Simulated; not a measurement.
**SiO2+ (doublet): correlated methods under varied settings**

What do other methods and options give for SiO2+ (doublet) at this geometry, and how long do they take?

The runs use an electronic-structure code, Gaussian basis; the settings change from run to run.

35 further runs of the same task are left out: 12 for a known fault of the program, 7 that didn't finish, 16 set aside as unsound or not needed. Runs told in other sessions of the task aren't counted.

**1. What is computed**

The geometry is a PBE0/def2-TZVP stationary point (not a proven minimum) of the parent state, kept for this charge and spin.

3 atoms, charge 1, spin multiplicity 2.

Atoms are counted from 1 here; the program's logs count them from 0.

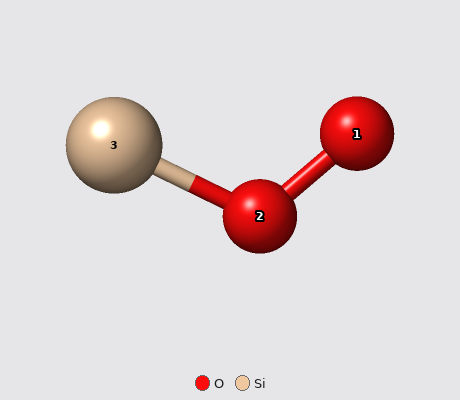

The structure; oxygen red, silicon light orange; atoms are numbered from 1 in the order of the file.

As a file:

```
O     0.0000   -0.3459    1.4558
O     0.0000    0.5646    0.4684
Si    0.0000   -0.1246   -1.0962
```

**2. CISD/cc-pVDZ**

File in.yaml:

```yaml
crystal:
  periodic: [false, false, false]
  atoms:
    - {symbol: O, position_ang: [0.000000, -0.345870, 1.455845]}
    - {symbol: O, position_ang: [0.000000, 0.564635, 0.468388]}
    - {symbol: Si, position_ang: [0.000000, -0.124623, -1.096174]}
basis:
  gaussian: {orbitals: cc-pVDZ}
total_charge: 1
magnetization: {spin_polarized: false, initial_magnetization: 1}
hamiltonian: {pseudopotentials: {relativity: scalar}}
correlation: {active_space: {ras: {orbitals: [7, 1, 31], electrons: 15, max_holes: 2, max_particles: 2}, fixed_orbitals: true}}
scf: {lower_state_search: full}
```

Launch:

```bash
$ dft run in.yaml --threads 1 --pin off --events-out ev --progress --plain --max-ram 2393MiB
```

What it wrote:

```text
Functional definition: HF
  name "HF"
  cite "Fock, Z. Phys. 61, 126 (1930) doi:10.1007/BF01340294"
  parent pbe
  exchange = exact_x
  correlation = 0
446 factors; integrals over basis functions are off by at most 8.4e-4 eV
mean field evaluation 1: about -11924.2155 eV, gradient 6.3e1 eV
mean field evaluation 2: about -11924.3095 eV, gradient 6.2e1 eV
mean field evaluation 4: about -11938.6271 eV, gradient 2.2e1 eV
mean field evaluation 8: about -11941.8170 eV, gradient 1.1e0 eV
mean field evaluation 16: about -11941.8396 eV, gradient 1.0e-6 eV
mean field evaluation 32: about -11942.0832 eV, gradient 1.7e-6 eV
mean field evaluation 64: about -11942.0790 eV, gradient 1.1e0 eV
mean field evaluation 96: about -11930.6752 eV, gradient 3.8e1 eV
mean field evaluation 128: about -11941.8100 eV, gradient 1.3e0 eV
mean field evaluation 160: about -11941.8396 eV, gradient 4.5e-6 eV
mean field evaluation 192: about -11938.6979 eV, gradient 3.0e1 eV
mean field evaluation 224: about -11941.6640 eV, gradient 6.7e0 eV
mean field -11942.08319359 eV, -438.8634627296 hartree, gradient 2.5e-6 eV, S^2 0.750000; 14 other end points of the search recorded, 0 dependent functions left out
reference -11942.08319359 eV, -438.8634627296 hartree; 15, 14 occupied and 31, 32 virtual orbitals, 446 factors
state -11952.33511154 eV, -439.2402137654 hartree
Total energy: -11952.33511154 eV, -439.2402137654 hartree
Relativity: scalar
```

Run time: 9 s. Hardware: 1 thread of Arm Neoverse V1, shared host.

From the report: 63,711 determinants.

**3. HF (ROHF)/STO-3G**

File in.yaml:

```yaml
crystal:
  periodic: [false, false, false]
  atoms:
    - {symbol: O, position_ang: [0.000000, -0.345870, 1.455845]}
    - {symbol: O, position_ang: [0.000000, 0.564635, 0.468388]}
    - {symbol: Si, position_ang: [0.000000, -0.124623, -1.096174]}
basis:
  gaussian: {orbitals: STO-3G}
total_charge: 1
magnetization: {spin_polarized: false, initial_magnetization: 1}
hamiltonian: {xc: hf}
accuracy: high
output: {orbitals: {seedname: orbitals}}
```

Same command.

What it wrote (excerpt; [...] marks lines left out):

```text
Functional definition: HF
  name "HF"
  cite "Fock, Z. Phys. 61, 126 (1930) doi:10.1007/BF01340294"
  parent pbe
[...]
329 factors; integrals over basis functions are off by at most 3.8e-8 eV
[...]
mean field -11783.18562196 eV, -433.0240846771 hartree, gradient 8.2e-9 eV, S^2 0.750000; 2 other end points of the search recorded, 0 dependent functions left out
reference -11783.18562196 eV, -433.0240846771 hartree; 15, 14 occupied and 4, 5 virtual orbitals, 329 factors
Total energy: -11783.18562196 eV, -433.0240846771 hartree
```

Run time: 0.24 s. Hardware: 1 thread of Arm Neoverse V1, shared host.

**4. CCSD/def2-SVP**

File in.yaml:

```yaml
crystal:
  periodic: [false, false, false]
  atoms:
    - {symbol: O, position_ang: [0.000000, -0.345870, 1.455845]}
    - {symbol: O, position_ang: [0.000000, 0.564635, 0.468388]}
    - {symbol: Si, position_ang: [0.000000, -0.124623, -1.096174]}
basis:
  gaussian: {orbitals: def2-SVP}
total_charge: 1
magnetization: {spin_polarized: true, initial_magnetization: 1}
hamiltonian: {xc: {name: PBE0}}
correlation: {method: ccsd, electrons: outside_noble_gas}
```

Same command.

What it wrote (excerpt; [...] marks lines left out):

```text
Functional definition: PBE0
  name "PBE0"
  cite "Adamo & Barone, J. Chem. Phys. 110, 6158 (1999) doi:10.1063/1.478522"
  cite "Perdew, Burke & Ernzerhof, Phys. Rev. Lett. 77, 3865 (1996) doi:10.1103/PhysRevLett.77.3865"
  parent pbe
[...]
428 factors; integrals over basis functions are off by at most 8.2e-4 eV
[...]
mean field -11944.69059019 eV, -438.9592827874 hartree, gradient 1.5e-6 eV, S^2 0.753974; 3 other end points of the search recorded, 0 dependent functions left out
7 core orbitals not correlated: weight in the atoms' cores, before any rotation towards them, 1.000 or more for the frozen orbitals, at most 0.000 for the correlated occupied ones
reference -11917.87504128 eV, -437.9738295411 hartree; 8, 7 occupied and 31, 32 virtual orbitals, 428 factors
second order -11.48288912 eV of doubles, -0.39797220 eV of singles
cycle   1  -11.13056349 eV  change    7.4e-1 eV  update   1.4e-1
[...]
cycle  14  -11.78740463 eV  change   -1.2e-5 eV  update   8.1e-6
Total energy: -11929.66244591 eV, -438.4070086717 hartree
```

Wall time 7.5 s (1 thread of Arm Neoverse V1, shared host).

From the report: ⟨S²⟩ of the determinant 0.754 (pure doublet: 0.75); correlation -11.7874 eV; T1 0.011; largest double amplitude 0.07. The orbitals are Kohn-Sham ones, so correlation energy and T1 don't compare with those on Hartree-Fock orbitals.

**5. NEVPT2(5,6)/cc-pVDZ**

File in.yaml:

```yaml
crystal:
  periodic: [false, false, false]
  atoms:
    - {symbol: O, position_ang: [0.000000, -0.345870, 1.455845]}
    - {symbol: O, position_ang: [0.000000, 0.564635, 0.468388]}
    - {symbol: Si, position_ang: [0.000000, -0.124623, -1.096174]}
basis:
  gaussian: {orbitals: cc-pVDZ}
total_charge: 1
magnetization: {spin_polarized: false, initial_magnetization: 1}
correlation: {method: sc_nevpt2, electrons: outside_noble_gas, active_space: {window: {electrons: 5, orbitals: 6}}}
output: {forces: true}
```

Launched as before.

What it wrote (excerpt; [...] marks lines left out):

```text
Functional definition: HF
  name "HF"
  cite "Fock, Z. Phys. 61, 126 (1930) doi:10.1007/BF01340294"
  parent pbe
[...]
446 factors; integrals over basis functions are off by at most 8.4e-4 eV
[...]
mean field -11924.63719805 eV, -438.2223342189 hartree, gradient 2.6e-6 eV, S^2 0.750000; 9 other end points of the search recorded, 0 dependent functions left out
reference -11924.63719805 eV, -438.2223342189 hartree; 15, 14 occupied and 31, 32 virtual orbitals, 446 factors
state -11926.78746154 eV, -438.3013549447 hartree
state -11926.78746154 eV, -438.3013549447 hartree; corrected -11935.19678468 eV, -438.6103918701 hartree
state -11926.04762199 eV, -438.2741663426 hartree
state -11926.04762199 eV, -438.2741663426 hartree; corrected -11935.47232344 eV, -438.6205177328 hartree
state -11926.04762199 eV, -438.2741663426 hartree; corrected -11935.47232344 eV, -438.6205177328 hartree
the orbitals are reached from a further start. From the first start the search ends at -11926.78745460 eV, -438.3013546897 hartree
[...]
WARN: the results are in doubt because another end's mean lies 0.740 eV lower, and its corrected mean 0.276 eV higher
Total energy: -11935.47232344 eV, -438.6205177328 hartree
Atom 0 at     0.000000    -0.345870     1.455845 Å, force    -0.000000    -0.970836     0.779742 eV/Å
Atom 1 at     0.000000     0.564635     0.468388 Å, force    -0.000000     0.842222    -1.432507 eV/Å
Atom 2 at     0.000000    -0.124623    -1.096174 Å, force     0.000000     0.128614     0.652765 eV/Å
Dipole moment:    -0.004725    -0.210411    -1.126923 e Å
In doubt: another end's mean lies 0.740 eV lower, and its corrected mean 0.276 eV higher
```

Run time: 8 s. Hardware: 1 thread of Arm Neoverse V1, shared host.

From the report: 300 determinants; active occupations 1.98, 1.90, 1.00, 0.05, 0.05, 0.02. The program marks this result as in doubt; its last lines say why.

**6. CCSD(T) on UHF/cc-pVDZ**

File in.yaml:

```yaml
crystal:
  periodic: [false, false, false]
  atoms:
    - {symbol: O, position_ang: [0.000000, -0.345870, 1.455845]}
    - {symbol: O, position_ang: [0.000000, 0.564635, 0.468388]}
    - {symbol: Si, position_ang: [0.000000, -0.124623, -1.096174]}
basis:
  gaussian: {orbitals: cc-pVDZ}
total_charge: 1
magnetization: {spin_polarized: true, initial_magnetization: 1}
correlation: {method: ccsd_t, electrons: all}
```

Launched as before.

What it wrote (excerpt; [...] marks lines left out):

```text
Functional definition: HF
  name "HF"
  cite "Fock, Z. Phys. 61, 126 (1930) doi:10.1007/BF01340294"
  parent pbe
[...]
446 factors; integrals over basis functions are off by at most 8.4e-4 eV
[...]
mean field -11924.77462442 eV, -438.2273845449 hartree, gradient 8.0e-6 eV, S^2 0.759180; 18 other end points of the search recorded, 0 dependent functions left out
determinant -11924.77462442 eV, -438.2273845449 hartree, with singles and doubles -11936.32397901 eV, -438.6518154977 hartree
determinant -11924.53665890 eV, -438.2186394733 hartree, with singles and doubles -11936.11991416 eV, -438.6443162528 hartree
determinant -11922.15164287 eV, -438.1309917509 hartree, with singles and doubles -11933.80061098 eV, -438.5590834328 hartree
determinant -11921.57444299 eV, -438.1097800464 hartree, with singles and doubles -11933.31874222 eV, -438.5413750824 hartree
determinant -11921.55022185 eV, -438.1088899362 hartree, with singles and doubles -11932.80463957 eV, -438.5224821588 hartree
determinant -11921.38872911 eV, -438.1029551873 hartree, with singles and doubles -11933.06341508 eV, -438.5319919835 hartree
determinant -11924.77462442 eV, -438.2273845449 hartree, with singles and doubles -11936.33083284 eV, -438.6520673711 hartree
determinant -11924.53665890 eV, -438.2186394733 hartree, with singles and doubles -11936.12913270 eV, -438.6446550277 hartree
reference -11924.77462442 eV, -438.2273845449 hartree; 15, 14 occupied and 31, 32 virtual orbitals, 446 factors
second order -10.84208411 eV of doubles, -0.00000000 eV of singles
cycle   1  -11.55620523 eV  change    3.2e-6 eV  update   3.7e-6
perturbative correction -0.36529076 eV, -0.0134241880 hartree
Total energy: -11936.69612041 eV, -438.6654914420 hartree
```

Wall time 33 s (1 thread of Arm Neoverse V1, shared host).

From the report: ⟨S²⟩ of the determinant 0.759 (pure doublet: 0.75); correlation -11.9215 eV; T1 0.022; largest double amplitude 0.07.

**7. All runs side by side**

Where basis and cores are those of an earlier UCCSDT(Q)/cc-pVDZ run (-11936.5124 eV), and the records show the same count of frozen orbitals and kind of state, the miss against it is given; a blank cell means that this couldn't be shown. † marks a result that the program doubts.

```
                           level         correlated  functions  energy (eV)  from UCCSDT(Q) (meV)    time
   CISD/cc-pVDZ (relativity set)  outside noble gas         46  -11952.3351                           9 s
                HF (ROHF)/STO-3G                            19  -11783.1856                        0.24 s
CCSD/def2-SVP (on PBE0 orbitals)  outside noble gas         46  -11929.6624                         7.5 s
           NEVPT2(5,6)/cc-pVDZ †  outside noble gas         46  -11935.4723                1040.0     8 s
          CCSD(T) on UHF/cc-pVDZ                all         46  -11936.6961                          33 s
```

**8. Summary of results**

| quantity | value |
| --- | --- |
| runs | 5 |
| quickest | HF (ROHF)/STO-3G, 0.24 s |
| slowest | CCSD(T) on UHF/cc-pVDZ, 33 s |

What this shows: Total energies in different bases, with other cores or another treatment of relativity can't be set against each other. CCSD(T) on UHF/cc-pVDZ took 138 times as long as HF (ROHF)/STO-3G; the jobs differ in more than the method.
